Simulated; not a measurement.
# Geometry relaxation, with input and output: ZnO (part 1 of 2)

System: ZnO (P6₃mc, 4 atoms in the cell).
Method: DFT, PBE, plane waves, PAW, no spin polarisation.

The structure derives from a Materials Project entry.

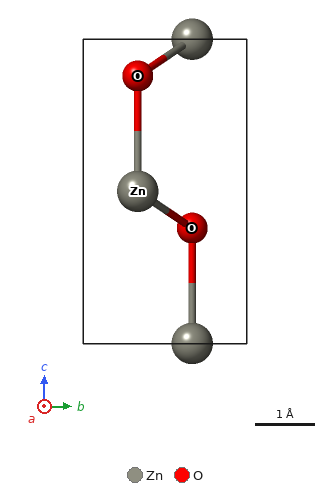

**Figure 1.** The starting structure (ball-and-stick view of the cell of the calculation, along the a axis). Near neighbours in the crystal (not all of them lie inside the picture): Zn has 4 O at 1.97 to 1.98 Å; O has 4 Zn at 1.97 to 1.98 Å.

## Input file
```yaml
crystal:
  lattice:
    - [3.2373510235, 0.0, 0.0]
    - [-1.6186755117, 2.8036282273, 0.0]
    - [0.0, 0.0, 5.2220613]
  atoms:
    - { symbol: Zn, position: [0.66666667, 0.33333333, 0.5005917] }
    - { symbol: Zn, position: [0.33333333, 0.66666667, 0.0005917] }
    - { symbol: O, position: [0.66666667, 0.33333333, 0.8797183] }
    - { symbol: O, position: [0.33333333, 0.66666667, 0.3797183] }
basis:
  ecutwfc: 420
kpoints:
  mp_grid: { grid: [7, 7, 5] }
hamiltonian:
  xc: pbe
scf:
  occupations: { method: gaussian, width: 0.02 }
output:
  forces: true
  eigenvalues: true
  stress: true
relax:
  adjacent_minimum: "off"
  f_tol: 0.005
  max_steps: 80
  cell: { stress_tol: 0.05 }
```

Run on 8 threads of Arm Neoverse V1, 24 GiB of memory available, shared host.

Launch command:
```bash
dft run input.yaml --threads 8 --pin off --max-ram 16384MiB --backend cpu --events-out ev --progress --plain --runs-dir out
```

## Log
```
The last accepted step is kept in [file] (removed where the run ends without a failure and the disk answers)
Engine: dft, aarch64-unknown-linux-gnu
Pseudopotentials: kind: paw
Pseudopotential: Zn, paw, valence charge 12, recommended cutoff 420 eV (normal), Zn.paw
Pseudopotential: O, paw, valence charge 6, recommended cutoff 420 eV (normal), O.paw
Functional definition: PBE
  parameter kappa = 0.804
  parameter beta = 0.06672455060314922
  exchange = pbe_x(kappa = kappa, mu = beta*pi^2/3)
  correlation = pbe_c(beta = beta)
Crystal: 4 atoms, lattice volume = 47.397 Å³
Basis set: ecut = 420 eV, 941 PW (Γ), exchange–correlation on 48×48×72 points (8 copies of the dense FFT grid, shifted against one another)
Bands: 22, of which v1, the nominal top of the filled ones, is band 18 counted from 1 (17 counted from 0)
Symmetry: 12 space group operations
Space group: P63mc (ITA 186), of the structure as read, at distance tolerance 3.6e-5 Å
k-points: 24 of 245 (time reversal used)
Non-local potential: Zn, projectors of the file, l = 0: 2, l = 1: 2, l = 2: 3, l = 3: 1
Non-local potential: O, projectors of the file, l = 0: 2, l = 1: 2, l = 2: 1
PAW form: soft (Blöchl's): semilocal exchange-correlation on the pseudo side does not see the compensation charge
PAW one-centre angular grid: Zn, 590 points (default); XC on 64 Gauss nodes
PAW one-centre angular grid: O, 110 points (default); XC on 64 Gauss nodes
Initial density: superposition of atomic densities (neutral atoms: chi_scale 0, normalization atom), corrected by the library's trained network
Initial wavefunctions: pseudopotential atomic-orbital guess
Functional: x = pbe(κ = 0.804, μ = 0.2195149727645171), c = pbe(β = 0.06672455060314922)
SCF iter   1: F=—  HF=-7773.659089 eV  |F-HF|=—  |Δ(HF+E_count)|=         —  Δρ=6.83e-4  dr2=6.88e-5  ethr=1.77e-3  ⟨swp⟩=6.1  Hψ=2423  notcnv=0
preconditioner: auto → Resta (q_TF=auto, 2.606 Å⁻¹)  ε∞=7.5  [insulator: Δε(μ)=0.803 eV  Ē_g=12.727 eV  σ=0.020 eV  W_gap=1.00  n_scr=22 (ndim 8)  ℏωp=32.4 eV  f_vac=0.034  D(μ)=0.00/eV (n_scr^D=0)  ε∞_Penn≈7.5]
SCF iter   2: F=—  HF=-7773.660322 eV  |F-HF|=—  |Δ(HF+E_count)|=   1.23e-3  Δρ=4.13e-4  dr2=2.70e-5  ethr=1.91e-7  ⟨swp⟩=2.9  Hψ=1346  notcnv=0
SCF iter   3: F=—  HF=-7773.660395 eV  |F-HF|=—  |Δ(HF+E_count)|=   7.39e-5  Δρ=2.45e-4  dr2=1.24e-5  ethr=7.49e-8  ⟨swp⟩=2.0  Hψ=910  notcnv=0
SCF iter   4: F=—  HF=-7773.660441 eV  |F-HF|=—  |Δ(HF+E_count)|=   4.53e-5  Δρ=1.01e-4  dr2=2.81e-6  ethr=3.44e-8  ⟨swp⟩=2.0  Hψ=936  notcnv=0
SCF iter   5: F=—  HF=-7773.660445 eV  |F-HF|=—  |Δ(HF+E_count)|=   4.23e-6  Δρ=2.65e-5  dr2=2.50e-7  ethr=7.80e-9  ⟨swp⟩=2.0  Hψ=916  notcnv=0
SCF iter   6: F=-7773.660445 eV  HF=-7773.660445 eV  |F-HF|=7.40e-8  |Δ(HF+E_count)|=   2.18e-7  Δρ=1.26e-5  dr2=5.56e-8  ethr=2.78e-10  ⟨swp⟩=5.2  Hψ=2348  notcnv=0
SCF 1 converged in 6 iterations: F = -7773.660445 eV  dr2 = 5.56e-8
  greatest PAW one-centre occupation: 0.987 electrons in one spin orbital (limit 2), on the Zn atom at site 0 (counted from 0), in its partial waves of l = 2
relax step   1: F+E_penalty+E_count = -7773.66044521 eV  Δ(F+E_penalty+E_count) = +0.000e0 eV  max|allowed force component| = 2.471e-3 eV/Å  Δτ_max = 0.0000 Å  P = +5.550 GPa  Ω = 47.397 Å³  (6 SCF iters, dr2 threshold 1.00e-7 eV, accepted)
Crystal: 4 atoms, lattice volume = 48.335 Å³
Basis set: ecut = 420 eV, 965 PW (Γ), exchange–correlation on 48×48×72 points (8 copies of the dense FFT grid, shifted against one another)
Initial density: handed on by an earlier stage of this run
Initial wavefunctions: those handed on with the density
iter 1 solved again at ethr=5.06e-6 eV; its pass at ethr=3.10e-3 eV (dr2=1.82e-3 eV) is discarded
SCF iter   1: F=—  HF=-7773.680074 eV  |F-HF|=—  |Δ(HF+E_count)|=         —  Δρ=2.04e-3  dr2=1.73e-3  ethr=5.06e-6  ⟨swp⟩=1.0  Hψ=2702  notcnv=0
preconditioner: auto → Resta (q_TF=auto, 2.598 Å⁻¹)  ε∞=7.5  [insulator: Δε(μ)=0.751 eV  Ē_g=12.572 eV  σ=0.020 eV  W_gap=1.00  n_scr=22 (ndim 8)  ℏωp=32.0 eV  f_vac=0.041  D(μ)=0.00/eV (n_scr^D=0)  ε∞_Penn≈7.5]
SCF iter   2: F=—  HF=-7773.679615 eV  |F-HF|=—  |Δ(HF+E_count)|=   4.59e-4  Δρ=5.87e-4  dr2=1.45e-4  ethr=4.82e-6  ⟨swp⟩=2.0  Hψ=1000  notcnv=0
SCF iter   3: F=—  HF=-7773.679654 eV  |F-HF|=—  |Δ(HF+E_count)|=   3.84e-5  Δρ=3.66e-4  dr2=8.19e-5  ethr=4.03e-7  ⟨swp⟩=3.0  Hψ=1027  notcnv=0
SCF iter   4: F=—  HF=-7773.679674 eV  |F-HF|=—  |Δ(HF+E_count)|=   2.06e-5  Δρ=2.67e-4  dr2=2.30e-5  ethr=2.27e-7  ⟨swp⟩=2.0  Hψ=911  notcnv=0
SCF iter   5: F=—  HF=-7773.679675 eV  |F-HF|=—  |Δ(HF+E_count)|=   3.97e-7  Δρ=7.12e-5  dr2=1.69e-6  ethr=6.38e-8  ⟨swp⟩=2.0  Hψ=912  notcnv=0
SCF iter   6: F=-7773.679677 eV  HF=-7773.679677 eV  |F-HF|=2.00e-7  |Δ(HF+E_count)|=   2.44e-6  Δρ=1.38e-5  dr2=8.04e-8  ethr=1.11e-9  ⟨swp⟩=5.8  Hψ=2383  notcnv=0
SCF 2 converged in 6 iterations: F = -7773.679677 eV  dr2 = 8.04e-8
relax step   2: F+E_penalty+E_count = -7773.67967747 eV  Δ(F+E_penalty+E_count) = -1.923e-2 eV  max|allowed force component| = 9.458e-4 eV/Å  Δτ_max = 0.0006 Å  P = +2.540 GPa  Ω = 48.335 Å³  energy of the carried Pulay correction = -4.297e-3 eV  (6 SCF iters, dr2 threshold 4.00e-7 eV, accepted)
Crystal: 4 atoms, lattice volume = 49.154 Å³
Basis set: ecut = 420 eV, 989 PW (Γ), exchange–correlation on 48×48×72 points (8 copies of the dense FFT grid, shifted against one another)
iter 1 solved again at ethr=3.57e-6 eV; its pass at ethr=3.10e-3 eV (dr2=1.29e-3 eV) is discarded
SCF iter   1: F=—  HF=-7773.683016 eV  |F-HF|=—  |Δ(HF+E_count)|=         —  Δρ=1.69e-3  dr2=1.23e-3  ethr=3.57e-6  ⟨swp⟩=1.0  Hψ=2779  notcnv=0
preconditioner: auto → Resta (q_TF=auto, 2.590 Å⁻¹)  ε∞=7.5  [insulator: Δε(μ)=0.729 eV  Ē_g=12.461 eV  σ=0.020 eV  W_gap=1.00  n_scr=22 (ndim 8)  ℏωp=31.8 eV  f_vac=0.044  D(μ)=0.00/eV (n_scr^D=0)  ε∞_Penn≈7.5]
SCF iter   2: F=—  HF=-7773.682694 eV  |F-HF|=—  |Δ(HF+E_count)|=   3.21e-4  Δρ=4.99e-4  dr2=1.10e-4  ethr=3.40e-6  ⟨swp⟩=2.0  Hψ=957  notcnv=0
SCF iter   3: F=—  HF=-7773.682724 eV  |F-HF|=—  |Δ(HF+E_count)|=   3.01e-5  Δρ=3.12e-4  dr2=6.19e-5  ethr=3.06e-7  ⟨swp⟩=3.0  Hψ=1025  notcnv=0
SCF iter   4: F=—  HF=-7773.682741 eV  |F-HF|=—  |Δ(HF+E_count)|=   1.72e-5  Δρ=2.29e-4  dr2=1.74e-5  ethr=1.72e-7  ⟨swp⟩=2.0  Hψ=912  notcnv=0
SCF iter   5: F=—  HF=-7773.682741 eV  |F-HF|=—  |Δ(HF+E_count)|=   9.20e-9  Δρ=6.07e-5  dr2=1.26e-6  ethr=4.82e-8  ⟨swp⟩=2.0  Hψ=912  notcnv=0
SCF iter   6: F=-7773.682744 eV  HF=-7773.682743 eV  |F-HF|=1.60e-7  |Δ(HF+E_count)|=   1.89e-6  Δρ=1.26e-5  dr2=6.78e-8  ethr=1.11e-9  ⟨swp⟩=5.7  Hψ=2360  notcnv=0
SCF 3 converged in 6 iterations: F = -7773.682744 eV  dr2 = 6.78e-8
relax step   3: F+E_penalty+E_count = -7773.68274352 eV  Δ(F+E_penalty+E_count) = -3.066e-3 eV  max|allowed force component| = 3.327e-3 eV/Å  Δτ_max = 0.0002 Å  P = +0.134 GPa  Ω = 49.154 Å³  energy of the carried Pulay correction = -7.981e-3 eV  (6 SCF iters, dr2 threshold 4.00e-7 eV, accepted)
Crystal: 4 atoms, lattice volume = 49.174 Å³
iter 1 solved again at ethr=2.66e-8 eV; its pass at ethr=3.10e-3 eV (dr2=9.58e-6 eV) is discarded
SCF iter   1: F=—  HF=-7773.682643 eV  |F-HF|=—  |Δ(HF+E_count)|=         —  Δρ=2.13e-4  dr2=9.52e-6  ethr=2.66e-8  ⟨swp⟩=2.0  Hψ=2717  notcnv=0
preconditioner: auto → Resta (q_TF=auto, 2.590 Å⁻¹)  ε∞=7.5  [insulator: Δε(μ)=0.745 eV  Ē_g=12.474 eV  σ=0.020 eV  W_gap=1.00  n_scr=22 (ndim 8)  ℏωp=31.8 eV  f_vac=0.041  D(μ)=0.00/eV (n_scr^D=0)  ε∞_Penn≈7.5]
SCF iter   2: F=—  HF=-7773.682671 eV  |F-HF|=—  |Δ(HF+E_count)|=   2.80e-5  Δρ=1.02e-4  dr2=2.26e-6  ethr=2.64e-8  ⟨swp⟩=2.6  Hψ=956  notcnv=0
SCF iter   3: F=—  HF=-7773.682671 eV  |F-HF|=—  |Δ(HF+E_count)|=   4.70e-7  Δρ=2.12e-5  dr2=1.84e-7  ethr=6.27e-9  ⟨swp⟩=2.0  Hψ=858  notcnv=0
SCF iter   4: F=-7773.682671 eV  HF=-7773.682671 eV  |F-HF|=1.47e-8  |Δ(HF+E_count)|=   4.44e-9  Δρ=9.46e-6  dr2=3.33e-8  ethr=1.51e-10  ⟨swp⟩=5.5  Hψ=2398  notcnv=0
SCF 4 converged in 4 iterations: F = -7773.682671 eV  dr2 = 3.33e-8
  greatest PAW one-centre occupation: 0.987 electrons in one spin orbital (limit 2), on the Zn atom at site 1 (counted from 0), in its partial waves of l = 2
relax step   4: F+E_penalty+E_count = -7773.68267067 eV  Δ(F+E_penalty+E_count) = +7.285e-5 eV  max|allowed force component| = 3.895e-3 eV/Å  Δτ_max = 0.0009 Å  P = +0.077 GPa  Ω = 49.174 Å³  energy of the carried Pulay correction = -8.071e-3 eV  (4 SCF iters, dr2 threshold 5.43e-8 eV, accepted)
Crystal: 4 atoms, lattice volume = 49.197 Å³
iter 1 solved again at ethr=3.36e-9 eV; its pass at ethr=3.10e-3 eV (dr2=1.21e-6 eV) is discarded
SCF iter   1: F=—  HF=-7773.682548 eV  |F-HF|=—  |Δ(HF+E_count)|=         —  Δρ=5.47e-5  dr2=1.23e-6  ethr=3.36e-9  ⟨swp⟩=3.0  Hψ=3039  notcnv=0
preconditioner: auto → Resta (q_TF=auto, 2.590 Å⁻¹)  ε∞=7.5  [insulator: Δε(μ)=0.745 eV  Ē_g=12.470 eV  σ=0.020 eV  W_gap=1.00  n_scr=22 (ndim 8)  ℏωp=31.8 eV  f_vac=0.041  D(μ)=0.00/eV (n_scr^D=0)  ε∞_Penn≈7.5]
SCF iter   2: F=—  HF=-7773.682579 eV  |F-HF|=—  |Δ(HF+E_count)|=   3.09e-5  Δρ=2.22e-5  dr2=1.91e-7  ethr=3.36e-9  ⟨swp⟩=2.0  Hψ=960  notcnv=0
SCF iter   3: F=—  HF=-7773.682579 eV  |F-HF|=—  |Δ(HF+E_count)|=   6.38e-9  Δρ=1.12e-5  dr2=7.62e-8  ethr=5.30e-10  ⟨swp⟩=2.0  Hψ=894  notcnv=0
SCF iter   4: F=-7773.682579 eV  HF=-7773.682579 eV  |F-HF|=9.65e-10  |Δ(HF+E_count)|=   3.00e-8  Δρ=5.57e-6  dr2=1.01e-8  ethr=7.76e-11  ⟨swp⟩=3.0  Hψ=2327  notcnv=0
SCF 5 converged in 4 iterations: F = -7773.682579 eV  dr2 = 1.01e-8
relax step   5: F+E_penalty+E_count = -7773.68257934 eV  Δ(F+E_penalty+E_count) = +9.133e-5 eV  max|allowed force component| = 4.668e-4 eV/Å  Δτ_max = 0.0001 Å  P = +0.013 GPa  Ω = 49.197 Å³  energy of the carried Pulay correction = -8.173e-3 eV  (4 SCF iters, dr2 threshold 2.79e-8 eV, accepted)
Initial wavefunctions: pseudopotential atomic-orbital guess (no wavefunctions were taken with the density)
iter 1 solved again at ethr=2.27e-7 eV; its pass at ethr=3.10e-3 eV (dr2=8.19e-5 eV) is discarded
SCF iter   1: F=—  HF=-7773.691003 eV  |F-HF|=—  |Δ(HF+E_count)|=         —  Δρ=5.28e-4  dr2=1.27e-5  ethr=2.27e-7  ⟨swp⟩=3.0  Hψ=3754  notcnv=0
preconditioner: auto → Resta (q_TF=auto, 2.590 Å⁻¹)  ε∞=7.5  [insulator: Δε(μ)=0.748 eV  Ē_g=12.471 eV  σ=0.020 eV  W_gap=1.00  n_scr=22 (ndim 8)  ℏωp=31.8 eV  f_vac=0.041  D(μ)=0.00/eV (n_scr^D=0)  ε∞_Penn≈7.5]
SCF iter   2: F=—  HF=-7773.691952 eV  |F-HF|=—  |Δ(HF+E_count)|=   9.49e-4  Δρ=2.86e-4  dr2=7.73e-6  ethr=3.54e-8  ⟨swp⟩=2.0  Hψ=960  notcnv=0
SCF iter   3: F=—  HF=-7773.692208 eV  |F-HF|=—  |Δ(HF+E_count)|=   2.55e-4  Δρ=1.16e-4  dr2=6.69e-7  ethr=2.15e-8  ⟨swp⟩=3.0  Hψ=1045  notcnv=0
SCF iter   4: F=—  HF=-7773.692262 eV  |F-HF|=—  |Δ(HF+E_count)|=   5.45e-5  Δρ=1.90e-5  dr2=1.05e-7  ethr=1.86e-9  ⟨swp⟩=2.0  Hψ=960  notcnv=0
SCF iter   5: F=—  HF=-7773.692262 eV  |F-HF|=—  |Δ(HF+E_count)|=   3.70e-8  Δρ=4.36e-6  dr2=1.60e-9  ethr=2.92e-10  ⟨swp⟩=2.0  Hψ=912  notcnv=0
SCF iter   6: F=—  HF=-7773.692262 eV  |F-HF|=—  |Δ(HF+E_count)|=   3.92e-8  Δρ=2.28e-6  dr2=1.05e-9  ethr=4.45e-12  ⟨swp⟩=2.1  Hψ=962  notcnv=0
SCF iter   7: F=-7773.692262 eV  HF=-7773.692262 eV  |F-HF|=3.27e-11  |Δ(HF+E_count)|=   1.09e-8  Δρ=2.42e-7  dr2=2.05e-11  ethr=1.00e-12  ⟨swp⟩=3.1  Hψ=2432  notcnv=0
SCF 6 converged in 7 iterations: F = -7773.692262 eV  dr2 = 2.05e-11
relax step   6: F+E_penalty+E_count = -7773.69226213 eV  Δ(F+E_penalty+E_count) = -9.683e-3 eV  max|allowed force component| = 5.701e-4 eV/Å  Δτ_max = 0.0000 Å  P = +0.279 GPa  Ω = 49.197 Å³  stress off target by 2.85e-1 GPa  SCF on the basis re-selected at this cell (its energy is not comparable with the rows above)  (7 SCF iters)
basis re-selected at this cell: Δ(F+E_penalty+E_count) = -9.683e-3 eV, ΔP = +0.267 GPa vs the last step (what re-selecting the basis moved, of the pressure what is left beyond the Pulay correction that the steps carried, after the strain that the cell walked since its last selection, with what the two solves' SCF thresholds leave and, on support functions, any second-order correction that the steps lacked; it is no measure of the basis error at this ecutwfc). This SCF's stress stands 2.85e-1 GPa from its target on what of the cell is left free (relax.cell.stress_tol is 5.00e-2 GPa) and its largest allowed force component is 5.70e-4 eV/Å (relax.f_tol is 5.00e-3 eV/Å): not within both, so this SCF does not close the relaxation
Crystal: 4 atoms, lattice volume = 49.296 Å³
iter 1 solved again at ethr=5.64e-8 eV; its pass at ethr=3.10e-3 eV (dr2=2.03e-5 eV) is discarded
```

Cost: the run behind this (4 atoms in its input) needed 4.7 s of wall time on 8 threads of Arm Neoverse V1. The machine was shared with other jobs. The program was a development build.
